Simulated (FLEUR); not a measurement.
# NaNiO2: which magnetic order is lowest, part 2 of 3

A self-consistent run ends on one state, which hangs on the start. Several orders of NaNiO2 are started in FLEUR and their energies compared.

FLEUR MaX-R8.1; PBEsol with U = 6 eV on Ni d; all-electron FLAPW, Dirac cores, scalar-relativistic bands.

So far, largest spin moment in the muffin-tin sphere (μB): step 2 (order 1, typed as ferro +) 1.14.

## Step 3: Run 2 (antiferro q=(1/2,1/2,0) +-)

Reversing part of the moments tests the sign of the couplings between them.

The cell is doubled to 8 atoms to hold this order. The mesh is halved along the doubled vector, so that both cells sample the same points. The k list default-1 (kpts.xml, not shown) is a Γ-centred 4×8×4 mesh.

File inp.xml:

```
<?xml version="1.0" encoding="UTF-8" standalone="no"?>
<fleurInput fleurInputVersion="0.39">
   <comment>
      NaNiO2
   </comment>
   <calculationSetup>
      <cutoffs Kmax="4.4" Gmax="13.2" GmaxXC="13.2" numbands="0"/>
      <scfLoop itmax="130" minDistance="0.0001" maxIterBroyd="15" imix="Anderson" alpha="0.05" precondParam="0.0" spinf="2.0" sdNocoIR="T"/>
      <coreElectrons ctail="T" frcor="F" kcrel="0" coretail_lmax="0"/>
      <xcFunctional name="PBEs" relativisticCorrections="F"/>
      <magnetism jspins="2"/>
      <soc l_soc="F" theta="0.0" phi="0.0" spav="F"/>
      <expertModes spex="0" secvar="F"/>
      <geometryOptimization l_f="F" forcealpha="1.0" forcemix="BFGS" epsdisp="0.00001" epsforce="0.00001"/>
      <ldaU l_linMix="F" mixParam="0.05" spinf="1.0"/>
   </calculationSetup>
   <cell>
      <bzIntegration valenceElectrons="78.0" mode="hist" fermiSmearingEnergy="0.00183747">
         <kPointListSelection listName="default-1"/>
         <xi:include xmlns:xi="http://www.w3.org/2001/XInclude" href="kpts.xml"> </xi:include>
      </bzIntegration>
      <xi:include xmlns:xi="http://www.w3.org/2001/XInclude" href="sym.xml"> </xi:include>
      <bulkLattice scale="1.0">
         <bravaisMatrix>
            <row-1>   10.0722402441179995    -5.4046167163559993     0.0000000000000000</row-1>
            <row-2>   10.0722402441179995     0.0000000000000000     0.0000000000000000</row-2>
            <row-3>   -3.6994398489547748     0.0000000000000000     9.8946013357109095</row-3>
         </bravaisMatrix>
      </bulkLattice>
   </cell>
   <atomSpecies>
      <species name="Sodium (Na)" element="Na" atomicNumber="11">
         <mtSphere radius="2.63" gridPoints="869" logIncrement="0.013"/>
         <atomicCutoffs lmax="10" lnonsphr="8"/>
         <electronConfig flipSpins="F">
            <coreConfig>(1s1/2)</coreConfig>
            <valenceConfig>(2s1/2) (2p1/2) (2p3/2) (3s1/2)</valenceConfig>
            <stateOccupation state="(3s1/2)" spinUp="0.500000" spinDown="0.500000"/>
         </electronConfig>
         <energyParameters s="3" p="3" d="3" f="4"/>
         <lo type="SCLO" l="0" n="2" eDeriv="0"/>
         <lo type="SCLO" l="1" n="2" eDeriv="0"/>
      </species>
      <species name="Nickel (Ni2.001" element="Ni" atomicNumber="28">
         <mtSphere radius="2.3" gridPoints="761" logIncrement="0.016"/>
         <atomicCutoffs lmax="8" lnonsphr="6"/>
         <electronConfig flipSpins="F">
            <coreConfig>(1s1/2) (2s1/2) (2p1/2) (2p3/2)</coreConfig>
            <valenceConfig>(3s1/2) (3p1/2) (3p3/2) (4s1/2) (3d3/2) (3d5/2)</valenceConfig>
            <stateOccupation state="(3d3/2)" spinUp="2.0" spinDown="1.2"/>
            <stateOccupation state="(3d5/2)" spinUp="3.0" spinDown="1.8"/>
         </electronConfig>
         <energyParameters s="4" p="4" d="3" f="4"/>
         <ldaU l="2" U="6.0" J="0.0" l_amf="F"/>
         <lo type="SCLO" l="0" n="3" eDeriv="0"/>
         <lo type="SCLO" l="1" n="3" eDeriv="0"/>
      </species>
      <species name="Nickel (Ni-2.001" element="Ni" atomicNumber="28">
         <mtSphere radius="2.3" gridPoints="761" logIncrement="0.016"/>
         <atomicCutoffs lmax="8" lnonsphr="6"/>
         <electronConfig flipSpins="F">
            <coreConfig>(1s1/2) (2s1/2) (2p1/2) (2p3/2)</coreConfig>
            <valenceConfig>(3s1/2) (3p1/2) (3p3/2) (4s1/2) (3d3/2) (3d5/2)</valenceConfig>
            <stateOccupation state="(3d3/2)" spinUp="1.2" spinDown="2.0"/>
            <stateOccupation state="(3d5/2)" spinUp="1.8" spinDown="3.0"/>
         </electronConfig>
         <energyParameters s="4" p="4" d="3" f="4"/>
         <ldaU l="2" U="6.0" J="0.0" l_amf="F"/>
         <lo type="SCLO" l="0" n="3" eDeriv="0"/>
         <lo type="SCLO" l="1" n="3" eDeriv="0"/>
      </species>
      <species name="Oxygen (O)" element="O" atomicNumber="8">
         <mtSphere radius="1.3" gridPoints="431" logIncrement="0.024"/>
         <atomicCutoffs lmax="6" lnonsphr="4"/>
         <electronConfig flipSpins="F">
            <coreConfig>(1s1/2)</coreConfig>
            <valenceConfig>(2s1/2) (2p1/2) (2p3/2)</valenceConfig>
            <stateOccupation state="(2p1/2)" spinUp="0.666667" spinDown="0.666667"/>
            <stateOccupation state="(2p3/2)" spinUp="1.333333" spinDown="1.333333"/>
         </electronConfig>
         <energyParameters s="2" p="2" d="3" f="4"/>
      </species>
   </atomSpecies>
   <atomGroups>
      <atomGroup species="Sodium (Na)">
         <relPos label="                   1">.0000000000 1.000/2.000 1.000/2.000</relPos>
         <force calculate="T" relaxXYZ="TTT"/>
      </atomGroup>
      <atomGroup species="Sodium (Na)">
         <relPos label="                   2">1.000/2.000 1.000/2.000 1.000/2.000</relPos>
         <force calculate="T" relaxXYZ="TTT"/>
      </atomGroup>
      <atomGroup species="Nickel (Ni2.001">
         <relPos label="                   3">.0000000000 .0000000000 .0000000000</relPos>
         <force calculate="T" relaxXYZ="TTT"/>
      </atomGroup>
      <atomGroup species="Nickel (Ni-2.001">
         <relPos label="                   4">1.000/2.000 .0000000000 .0000000000</relPos>
         <force calculate="T" relaxXYZ="TTT"/>
      </atomGroup>
      <atomGroup species="Oxygen (O)">
         <relPos label="                   5">.0000000000 .2780000000 -.2050000000</relPos>
         <relPos label="                   7">.0000000000 -.2780000000 .2050000000</relPos>
         <force calculate="T" relaxXYZ="TTT"/>
      </atomGroup>
      <atomGroup species="Oxygen (O)">
         <relPos label="                   6">1.000/2.000 .2780000000 -.2050000000</relPos>
         <relPos label="                   8">1.000/2.000 -.2780000000 .2050000000</relPos>
         <force calculate="T" relaxXYZ="TTT"/>
      </atomGroup>
   </atomGroups>
   <output dos="F" band="F" slice="F">
      <bandDOS minEnergy="-.5*Htr" maxEnergy="0.5*Htr" sigma="0.015" storeEVData="T"/>
      <plotting iplot="0" polar="F">
         <plot TwoD="T" vec1="  1.0  0.0  0.0" vec2="  0.0  1.0  0.0" vec3="  0.0  0.0  1.0" zero="  0.0  0.0  0.0" file="plot"/>
      </plotting>
      <moessbauerParams electricFieldGradient="F" isomerShift="F" coreHyperfine="F" valenceHyperfine="F"/>
   </output>
</fleurInput>
```

File crystal.txt:

```
NaNiO2
&input film=F cartesian=F /
5.33000000000  -2.86000000000  0.00000000000
5.33000000000  0.00000000000  0.00000000000
-1.95765926120  0.00000000000  5.23599753790
1.8897261246
1.0 1.0 1.0

8
11 0.00000000000  0.50000000000  0.50000000000
11 0.50000000000  0.50000000000  0.50000000000
28 0.00000000000  0.00000000000  0.00000000000 : 2.001
28 0.50000000000  0.00000000000  0.00000000000 : -2.001
8 0.00000000000  0.27800000000  0.79500000000
8 0.50000000000  0.27800000000  0.79500000000
8 0.00000000000  0.72200000000  0.20500000000
8 0.50000000000  0.72200000000  0.20500000000

&kpt div1=4 div2=8 div3=4 gamma=T /
```

Run with:

```console
$ OMP_NUM_THREADS=1 inpgen -f crystal.txt > inpgen.log  # inp.xml is then edited as shown
$ OMP_NUM_THREADS=1 mpirun -n 4 fleur_MPI > fleur.log
```

The log of the run:

```text
[banner, memory and clock lines left out]
Welcome to FLEUR        (www.flapw.de)
      MaX-Release 8.1          (www.max-centre.eu)

 ========== k-point set info ==========
 Selected k-point list: default-1
 k-point list type: mesh
 4 x 8 x 4
 Number of k points: 68

 ------------Calculation Setup---------------------------
 Number of PE/node        :            4
 Number of OMP-threads    :            1
 k-points in parallel     :            4
 pe's per k-point         :            1
 No of k-point loops      :           17
 Eigenvalue solver        :       lapack
 Number of basis functions:          848
 Approximate size of matrices (H+S) per k-point:         0.011 GB
 no density matrix found ... skipping LDA+U
 Reset of history
 Iteration:     1   Distance:      31.77976552 me/bohr^3
 Iteration:     2   Distance:      29.43738232 me/bohr^3
 Iteration:     3   Distance:      25.50479944 me/bohr^3
 Iteration:     4   Distance:      22.50154684 me/bohr^3
 Iteration:     5   Distance:      16.71743100 me/bohr^3
 Iteration:     6   Distance:      16.70367225 me/bohr^3
 Iteration:     7   Distance:      10.01421142 me/bohr^3
 Iteration:     8   Distance:       2.94123956 me/bohr^3
 Iteration:     9   Distance:       2.46261971 me/bohr^3
 Iteration:    10   Distance:       2.60895229 me/bohr^3
[... 18 iterations left out ...]
 Iteration:    29   Distance:       0.00217377 me/bohr^3
 Iteration:    30   Distance:       0.00278889 me/bohr^3
 Iteration:    31   Distance:       0.00191215 me/bohr^3
 Iteration:    32   Distance:       0.00156060 me/bohr^3
 Iteration:    33   Distance:       0.00112986 me/bohr^3
 Iteration:    34   Distance:       0.00054713 me/bohr^3
 Iteration:    35   Distance:       0.00039513 me/bohr^3
 Iteration:    36   Distance:       0.00030005 me/bohr^3
 Iteration:    37   Distance:       0.00016160 me/bohr^3
 Iteration:    38   Distance:       0.00006518 me/bohr^3

 ********************************************************************
 Run finished successfully
 Stop message:
   all done
 ********************************************************************

--- out.xml (last complete iteration) ---
<iteration numberForCurrentRun="   38" overallNumber="   38">
         [... left out ...]
         <bandgap value="0.3849512668" units="eV"/>
         <sumValenceSingleParticleEnergies value="-51.4955411039" units="Htr"/>
         <FermiEnergy value="0.2343540227" units="Htr"/>
         <valenceDensity>
            <mtCharges spin="1">
               <mtCharge atomType="1" total="4.3095131" s="1.0828003" p="3.1024875" d="0.0800911" f="0.0296256"/>
               <mtCharge atomType="2" total="4.3098288" s="1.0794328" p="3.1036484" d="0.0813034" f="0.0302780"/>
               <mtCharge atomType="3" total="9.0955871" s="1.1922360" p="3.2394525" d="4.6005740" f="0.0466134"/>
               <mtCharge atomType="4" total="7.9479662" s="1.1809146" p="3.2334699" d="3.4680210" f="0.0474369"/>
               <mtCharge atomType="5" total="2.0980609" s="0.6432292" p="1.4530311" d="0.0015760" f="0.0001853"/>
               <mtCharge atomType="6" total="1.9524237" s="0.6395576" p="1.3109726" d="0.0016483" f="0.0002006"/>
            </mtCharges>
            <mtCharges spin="2">
               <mtCharge atomType="1" total="4.3098288" s="1.0794328" p="3.1036484" d="0.0813034" f="0.0302780"/>
               <mtCharge atomType="2" total="4.3095131" s="1.0828003" p="3.1024875" d="0.0800911" f="0.0296256"/>
               <mtCharge atomType="3" total="7.9479661" s="1.1809146" p="3.2334699" d="3.4680209" f="0.0474369"/>
               <mtCharge atomType="4" total="9.0955872" s="1.1922360" p="3.2394525" d="4.6005740" f="0.0466134"/>
               <mtCharge atomType="5" total="1.9524237" s="0.6395576" p="1.3109726" d="0.0016483" f="0.0002006"/>
               <mtCharge atomType="6" total="2.0980609" s="0.6432292" p="1.4530312" d="0.0015760" f="0.0001853"/>
            </mtCharges>
            <spinDependentCharge spin="1" total="39.0000000" interstitial="5.2361357" mtSpheres="33.7638643"/>
            <spinDependentCharge spin="2" total="39.0000000" interstitial="5.2361357" mtSpheres="33.7638643"/>
            <totalCharge value="78.0000000000"/>
         </valenceDensity>
         [... left out ...]
         <magneticMomentsInMTSpheres units="muBohr">
            <globalMagMoment atomType="1" vec="0.00000   0.00000  -0.00032"/>
            <localMagMoment atomType="1" vec="0.00000   0.00000  -0.00032"/>
            <globalMagMoment atomType="2" vec="0.00000   0.00000   0.00032"/>
            <localMagMoment atomType="2" vec="0.00000   0.00000   0.00032"/>
            <globalMagMoment atomType="3" vec="0.00000   0.00000   1.14762"/>
            <localMagMoment atomType="3" vec="0.00000   0.00000   1.14762"/>
            <globalMagMoment atomType="4" vec="0.00000   0.00000  -1.14762"/>
            <localMagMoment atomType="4" vec="0.00000   0.00000  -1.14762"/>
            <globalMagMoment atomType="5" vec="0.00000   0.00000   0.14564"/>
            <localMagMoment atomType="5" vec="0.00000   0.00000   0.14564"/>
            <globalMagMoment atomType="6" vec="0.00000   0.00000  -0.14564"/>
            <localMagMoment atomType="6" vec="0.00000   0.00000  -0.14564"/>
         </magneticMomentsInMTSpheres>
         [... left out ...]
         <totalEnergy value="    -3663.0267011466" units="Htr">
            <sumOfEigenvalues value="    -2058.9922440108">
               <coreElectrons value="-2007.4967029069"/>
               <valenceElectrons value="-51.4955411039"/>
            </sumOfEigenvalues>
            <densityCoulombPotentialIntegral value="-5524.8870717333"/>
            <densityEffectivePotentialIntegral value="-5767.6040347939"/>
            <chargeDenXCDenIntegral value="-185.6313556306"/>
            <FockExchangeEnergyValence value="0.0000000000"/>
            <FockExchangeEnergyCore value="0.0000000000"/>
         [... left out ...]
            <dftUCorrection value="-1.6083071637"/>
            <tkbTimesEntropy value="0.0000275836"/>
            <freeEnergy value="-3663.0267287301"/>
            <extrapolationTo0K value="-3663.0267149383"/>
         </totalEnergy>
         [... left out ...]
         <ldaUDensityMatrixConvergence>
            <distance spin="1" distance="0.000007"/>
            <distance spin="2" distance="0.000008"/>
         </ldaUDensityMatrixConvergence>
         <densityConvergence units="me/bohr^3">
            <chargeDensity spin="1" distance="0.0000417902"/>
            <chargeDensity spin="2" distance="0.0000426345"/>
            <overallChargeDensity distance="0.0000536632"/>
            <spinDensity distance="0.0000651805"/>
         </densityConvergence>
      </iteration>
```

Run time: 8.3 min. Hardware: 4 MPI ranks of Arm Neoverse V2, shared host; peak memory 0.82 GiB.

Spin moment in the muffin-tin sphere by atom:

| atom | spin moment in the muffin-tin sphere (μB) |
| --- | --- |
| Na1 | 0.00 |
| Na2 | 0.00 |
| Ni3 | 1.15 |
| Ni4 | -1.15 |
| O5 | 0.15 |
| O6 | -0.15 |
| O7 | 0.15 |
| O8 | -0.15 |

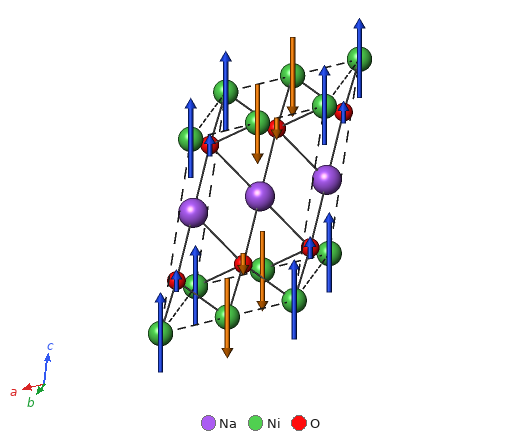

Spin moment in the muffin-tin sphere as arrows, the longest 1.15 μB. Up and down stand for the sign. Arrows give size and sign along the axis of quantisation, drawn up and down the page. Each arrow also spans its atom, so small moments look longer than they are. The two directions have two colours. Bonds to atoms that aren't drawn are left out. Some periodic images of atoms are drawn too.

This step gave:

- free energy: -99676.0351 eV
- program's band gap on this mesh (in a metal only a level spacing): 0.3850 eV
- magnetization: 0 μB
- final state: antiferromagnetic

It lies 3.63 meV a seeded atom under the first start, and its largest moment is 1.15 μB against 1.14 μB.

(Continued in part 3 of 3.)

[Logs and program files are shortened in this print: banners, set-up blocks, solver, clock and traceback lines can be left out without a mark of their own.]

[Logs are printed without paths, hosts, clocks, repeated set-up lines and the standing remarks that a program may print on its own settings, such as how far it seeks lower states.]

[Hosts, paths, dates, database ids (printed as entryN), source tags and the programs' standing remarks are cut or masked in the printed files.]

[Where a cell is said to come from a database of computed structures, the database is the Materials Project.]
